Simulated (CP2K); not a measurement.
```xyz
5
Lattice="2.8894 0.0000 0.0000 -1.4447 2.5023 0.0000 0.0000 0.0000 24.4367" Properties=species:S:1:pos:R:3 pbc="T T T"
Ag    1.4447    0.8341    7.5001
Ag    0.0000    1.6682    9.8592
Ag    0.0000    0.0000   12.2183
Ag    1.4447    0.8341   14.5775
Ag    0.0000    1.6682   16.9366
```

Theory: Kohn-Sham DFT of a periodic cell, PBE with D2, GTH-PBE with UZH-DZVP basis in CP2K.

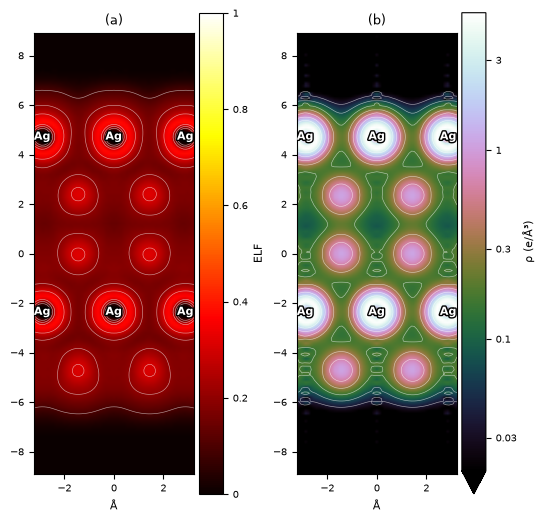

Ag (slab). (a) electron localisation function; (b) valence charge density (pseudo) on the (11̄0) plane of the calculation cell, a cut from vacuum to vacuum.

Question: What does the map show?

Answer: The section cuts through Ag sites.
Atoms just off the plane (Ag, 0.8 Å away) can leave unmarked features too.
Ag–Ag (2.89 Å): ρ is about 0.21 e/Å³ halfway; the ELF is about 0.15 at the midpoint; no localised pair shows between them.
The density dies away to nearly zero in the vacuum.

The PBE+D2 single point behind this (5 atoms in its input) took 46 s of wall time on 4 MPI ranks of Arm Neoverse V2. Command: `OMP_NUM_THREADS=1 mpirun -n 4 cp2k.psmp -i ag_scf.inp -o ag_scf.out`. The host was shared with other jobs, which can slow a run.
